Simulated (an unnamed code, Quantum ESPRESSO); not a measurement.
# ScS (Fm-3m): electron–phonon coupling with Quantum ESPRESSO, part 3 of 5

Each step names its level of theory.

So far, highest frequency, solved or plainly interpolated (cm⁻¹): step 4 (second program, linear response: Fermi–Dirac smearing of …) 337. The relaxed cell has a = 5.146 Å (conventional setting).

## (5) Matrix elements on the k mesh: PseudoDojo files, cutoff 1061.24 eV, Fermi–Dirac smearing of 0.1 eV

The exported deformation potentials allow the same Gaussian double-delta sums that other programs print.

This step: DFT PBEsol, scalar-relativistic, plane waves, PseudoDojo norm-conserving pseudopotentials (unnamed code).

The input, input.yaml:

```yaml
crystal:
  lattice:
    - [0.0, 2.5731822063, 2.5731822063]
    - [2.5731822063, 0.0, 2.5731822063]
    - [2.5731822063, 2.5731822063, 0.0]
  atoms:
    - { symbol: Sc, position: [0.5, 0.5, 0.5] }
    - { symbol: S, position: [0.0, 0.0, 0.0] }
kpoints:
  mp_grid: { grid: [8, 8, 8] }
hamiltonian:
  xc: pbesol
  pseudopotentials: { kind: nc, accuracy: standard }
scf:
  occupations: { method: fermi_dirac, width: 0.1 }
  n_extra_bands: 14
output:
  eigenvalues: true
basis:
  ecutwfc: 1061.244
phonons:
  method: dfpt
  qmesh: [2, 2, 2]
  temperatures: { t_max: 1000, t_step: 50 }
  qpath:
    path:
      - [[0.0, 0.0, 0.0], [0.5, 0.0, 0.5], [0.625, 0.25, 0.625]]
      - [[0.375, 0.375, 0.75], [0.0, 0.0, 0.0], [0.5, 0.5, 0.5], [0.5, 0.25, 0.75], [0.5, 0.0, 0.5]]
    npoints: 10
  electron_phonon_deformation_potentials: { window_half_width: 2.5 }
```

Started as:

```console
dft run input.yaml --threads 4 --pin off --max-ram 8192MiB --backend cpu --events-out ev --progress --plain --runs-dir out
```

Numbers of over 12 decimals in the logs are rounded to 6 here.

The log of the run:

```text
Warning: basis.ecutwfc = 1061.244 eV is below the records' recommended 1061.244064 eV, and the density's cutoff is lower with it unless basis.ecutrho_ratio is high enough to keep the records' density cutoff: compare with a run at a higher cutoff
[...]
Crystal: 2 atoms, lattice volume = 34.075 Å³
Basis set: ecut = 1061.244 eV, 2685 PW (Γ), exchange–correlation on 80×80×80 points (8 copies of the dense FFT grid, shifted against one another)
Bands: 23, of which v1, the nominal top of the filled ones, is band 9 counted from 1 (8 counted from 0)
Symmetry: 48 space group operations
k-points: 29 of 512
[...]
SCF iter   1: F=—  HF=-1618.960433 eV  |F-HF|=—  |Δ(HF+E_count)|=         —  Δρ=3.41e-2  dr2=4.55e-1  ethr=3.10e-3  ⟨swp⟩=6.0  Hψ=3955  notcnv=0  defer=13
[...]
SCF iter   8: F=-1618.839402 eV  HF=-1618.839402 eV  |F-HF|=1.82e-12  |Δ(HF+E_count)|=  1.50e-10  Δρ=1.62e-7  dr2=2.76e-12  ethr=1.00e-12  ⟨swp⟩=11.4  Hψ=4204  notcnv=0
SCF 1 converged in 8 iterations: F = -1618.839402 eV  dr2 = 2.76e-12
phonons: the bands overlap, so this run is a metal and interpolates without the dipole-dipole term. If the crystal is really an insulator or semiconductor, its LO-TO splitting is missing
NSCF: frozen V_eff on 29 k-points
[...]
DFPT response loops at q = (0, 0, 0) (fractional): preconditioner auto → Kerker (q_TF=auto, 2.430 Å⁻¹) (partly filled bands, converged f_vac=0.000); β = 1.00, the filter's whole step (`scf.mixing.beta` (0.50) is not read by the response loops under this deck's `scf.mixing.preconditioner`; to damp them name `kerker` or `kerker_dos`, under which they read `scf.mixing.beta`, and type it under 1.00, their step now; both keys bind the ground state too); Anderson in place of MSR1; while a model of the screening serves, it and β = 1 on shorter waves in the place of filter and β
[...]
SCF converged after 8 iterations
Free energy (F): -1618.839402 eV
[...]
Internal energy: -1618.799513 eV  (E = F + TS)
E sigma→0 (E₀):  -1618.819457 eV
Entropy (-TS):   -0.039889 eV (-19.944 meV/atom)
Fermi energy:    12.521207 eV
[...]
--- Band table (eV; the first three rows and the last of 29) ---
  k-point 0: bands = [... 5 lower, 9.5881, 9.5881, 9.5881, 12.1857, 12.1857, 12.1857, 12.7118, 12.7118, ... 10 higher]
  k-point 1: bands = [... 5 lower, 8.5686, 9.0710, 9.0710, 12.4571, 12.4571, 12.4684, 13.4339, 13.4339, ... 10 higher]
  k-point 2: bands = [... 5 lower, 6.8600, 8.2617, 8.2617, 12.8782, 13.0924, 13.0924, 14.9246, 14.9246, ... 10 higher]
  k-point 28: bands = [... 5 lower, 6.7204, 6.7204, 7.0795, 13.3438, 13.3438, 14.5099, 14.9288, 14.9696, ... 10 higher]
--- Phonons (Γ-DFPT): 2 representative perturbations + reference (Σ response iterations 10) ---
  ASR residual: 1.132e-3 → 0.000e0 eV/Å²; symmetrization residual: 3.326e-11 eV/Å²
  ASR residual per site (eV/Å²): 1.13e-3 2.90e-5
  Γ frequencies (cm⁻¹): 0.00 0.00 0.00 324.37 324.37 324.37
--- Phonons (arbitrary-q DFPT): 3 irreducible q on the 2×2×2 mesh ---
  q = [0.0000, 0.0000, 0.0000] (star 1, of the zone-centre solve; hermiticity 9.17e-12, symmetrization 8.34e-15): -0.00 0.00 0.00 324.37 324.37 324.37
  q = [0.0000, 0.0000, -0.5000] (star 4, 2 solved perturbations in 150 linear systems a pass and spin channel, the states on 65 of 512 k-point pairs; hermiticity 2.00e-13, symmetrization 9.26e-14): 72.51 187.39 187.39 281.90 281.90 319.03
[...]
sum rule: each row above includes the acoustic sum rule's correction from the zone centre's row sums; it moved no ω² by more than (2.62 cm⁻¹)²
  mesh force constants: q→R imaginary residual 3.97e-17; ASR residual 1.132e-3 → 0.000e0 eV/Å²; symmetrization residual 5.329e-15 eV/Å²
  interpolated dispersion: 62 rows × 6 modes
  density of states and harmonic sums: on the 22×22×22 q-mesh, interpolated from the force constants of a 2×2×2 supercell (no non-analytic term)
  largest difference from the sums on the solved wave vectors: F 7.03e-2 eV, S 1.03e-4 and C_V 3.23e-5 eV/K
  zero-point energy: 0.081628 eV/cell   skipped modes (ω ≤ 0): 3   left out of the sums: 4.70e-5 of the cell's modes: C_V's classical limit lies that fraction below 3 k_B per atom; for a crystal, a wire or a layer, F and S can be off by more, and a phonons.interpolated_qmesh denser along its periods is the remedy for the sampling
Electron–phonon deformation potentials of 3 wavevectors written to <dir>
```

The job ended after 37 s (4 threads of Arm Neoverse N1, shared host; peak memory 2 GiB).

Reading the cycles: dr2 is the Hartree energy of the density residual (eV), the measure of convergence; HF is the Harris–Foulkes estimate of the energy, which meets the free energy F at convergence.

This step gave:

```
zero point energy                                                              : 0.08163 eV/cell
share of imaginary modes in the plain interpolation between solved wavevectors : 0
highest frequency, solved or plainly interpolated                              : 337.9 cm⁻¹
Debye temperature (second moment)                                              : 446 K
```

Allen's double-delta sum on the run's k mesh, delta = exp(-(x/sigma)^2)/(sigma sqrt(pi)); at the zone centre the sum is no linewidth. Double-delta sums:

| q1 | q2 | q3 | star | mode | omega (meV) | lambda_q, sigma 0.05 eV | lambda_q, sigma 0.1 eV | lambda_q, sigma 0.2 eV | lambda_q, sigma 0.3 eV | lambda_q, sigma 0.4 eV | half width at sigma 0.2 (meV) | <D²> at sigma 0.2 ((eV/Å)²) | nesting at sigma 0.2 (1/eV²) |
| --- | --- | --- | --- | --- | --- | --- | --- | --- | --- | --- | --- | --- | --- |
| 0 | 0 | 0 | 1 | 1 | -2.68e-7 | - | - | - | - | - | 5.03e-5 | 1.29e-4 | 2.289 |
| 0 | 0 | 0 | 1 | 2 | 4.61e-7 | - | - | - | - | - | 5.03e-5 | 1.29e-4 | 2.289 |
| 0 | 0 | 0 | 1 | 3 | 6.13e-7 | - | - | - | - | - | 5.03e-5 | 1.29e-4 | 2.289 |
| 0 | 0 | 0 | 1 | 4 | 40.22 | 0.0113 | 0.01508 | 0.02603 | 0.02963 | 0.03065 | 0.08976 | 0.23 | 2.289 |
| 0 | 0 | 0 | 1 | 5 | 40.22 | 0.0113 | 0.01508 | 0.02603 | 0.02963 | 0.03065 | 0.08976 | 0.23 | 2.289 |
| 0 | 0 | 0 | 1 | 6 | 40.22 | 0.0113 | 0.01508 | 0.02603 | 0.02963 | 0.03065 | 0.08976 | 0.23 | 2.289 |
| 0 | 0 | -0.5 | 4 | 1 | 8.99 | 5.66e-8 | 0.2683 | 4.262 | 4.648 | 4.431 | 0.7343 | 10.02 | 0.4297 |
| 0 | 0 | -0.5 | 4 | 2 | 23.23 | 0.01917 | 0.06509 | 0.1027 | 0.09428 | 0.08926 | 0.1181 | 1.612 | 0.4297 |
| 0 | 0 | -0.5 | 4 | 3 | 23.23 | 0.01917 | 0.06509 | 0.1027 | 0.09428 | 0.08926 | 0.1181 | 1.612 | 0.4297 |
| 0 | 0 | -0.5 | 4 | 4 | 34.95 | 0.001093 | 0.004585 | 0.02246 | 0.02439 | 0.02382 | 0.05849 | 0.7983 | 0.4297 |
| 0 | 0 | -0.5 | 4 | 5 | 34.95 | 0.001093 | 0.004585 | 0.02246 | 0.02439 | 0.02382 | 0.05849 | 0.7983 | 0.4297 |
| 0 | 0 | -0.5 | 4 | 6 | 39.55 | 3.35e-10 | 0.001718 | 0.03394 | 0.03779 | 0.03387 | 0.1132 | 1.545 | 0.4297 |
| 0 | -0.5 | -0.5 | 3 | 1 | 14.25 | 0.05082 | 0.02322 | 0.01046 | 0.01046 | 0.02073 | 0.00453 | 0.06961 | 0.3816 |
| 0 | -0.5 | -0.5 | 3 | 2 | 14.25 | 0.05082 | 0.02322 | 0.01046 | 0.01046 | 0.02073 | 0.00453 | 0.06961 | 0.3816 |
| 0 | -0.5 | -0.5 | 3 | 3 | 14.78 | 0.5371 | 0.2969 | 0.1142 | 0.07163 | 0.07562 | 0.05317 | 0.8171 | 0.3816 |
| 0 | -0.5 | -0.5 | 3 | 4 | 40.41 | 0.02344 | 0.01072 | 0.01459 | 0.02218 | 0.02555 | 0.0508 | 0.7806 | 0.3816 |
| 0 | -0.5 | -0.5 | 3 | 5 | 40.41 | 0.02344 | 0.01072 | 0.01459 | 0.02218 | 0.02555 | 0.0508 | 0.7806 | 0.3816 |
| 0 | -0.5 | -0.5 | 3 | 6 | 41.89 | 0.04658 | 0.02575 | 0.009881 | 0.006289 | 0.008189 | 0.03697 | 0.5681 | 0.3816 |

Mean over the q mesh without its centre; few wavevectors enter, so none of the widths can be taken as converged. Table of coupling constant λ, lambda by Gaussian width:

| Gaussian width (eV) | coupling constant λ, lambda |
| --- | --- |
| 0.050 | 0.337 |
| 0.100 | 0.401 |
| 0.200 | 2.67 |
| 0.300 | 2.87 |
| 0.400 | 2.76 |

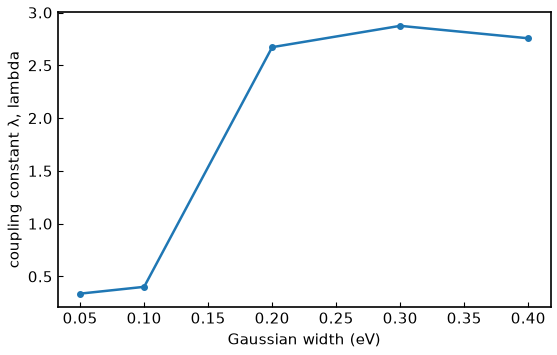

Coupling constant λ, lambda against Gaussian width.

Among the solved wavevectors the lowest mode, translations apart, is 72.5 cm⁻¹, so these are real on this k mesh.

(Continued in part 4 of 5.)

[Logs are printed without paths, hosts, clocks, repeated set-up lines and the standing remarks that a program may print on its own settings, such as how far it seeks lower states.]

[Hosts, paths, dates, database ids (printed as entryN), source tags and the programs' standing remarks are cut or masked in the printed files.]

[This study's Quantum ESPRESSO runs used version 7.5.]
